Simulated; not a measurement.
# Spin waves in NaNiO₂

NaNiO₂ (space group R3̄m, No. 166), a = 2.945 Å and c = 15.519 Å. Magnons computed with PBEsol with a Hubbard term (U − J = 6.0 eV on Ni, a chosen value on which the result depends), from exchange couplings between the atomic moments.

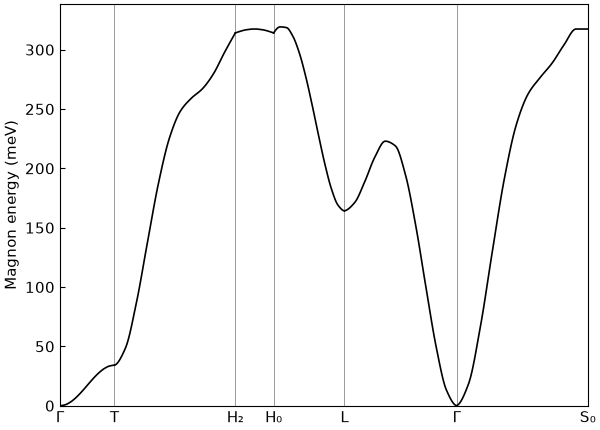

The order computed is ferromagnetic, with moments of 1.24 μB on Ni. Of the magnetic orders that were compared for this material it has the lowest energy; the real crystal may still order differently. The one branch reaches up to 319.2 meV, between H₀ and L, about 9 % of the way from H₀. From Γ towards T the energy starts as the square of the wavevector, as it should in a ferromagnet. Spin–orbit coupling, which would open a small gap at Γ, and the damping by electron–hole excitations are left out. In a metal that damping can wash out the upper part of the spectrum.

Whether NaNiO₂ takes this structure at room conditions isn't tested here.

Cost of the run (SCF, exchange couplings and bands, from a saved state, PBEsol+U, spin-polarised, NaNiO2, 4 atoms, k-mesh 10×10×10, cutoff 420 eV): 5 min of wall time on 4 threads of Arm Neoverse N1, shared host. The earlier runs whose files it reads are not counted.
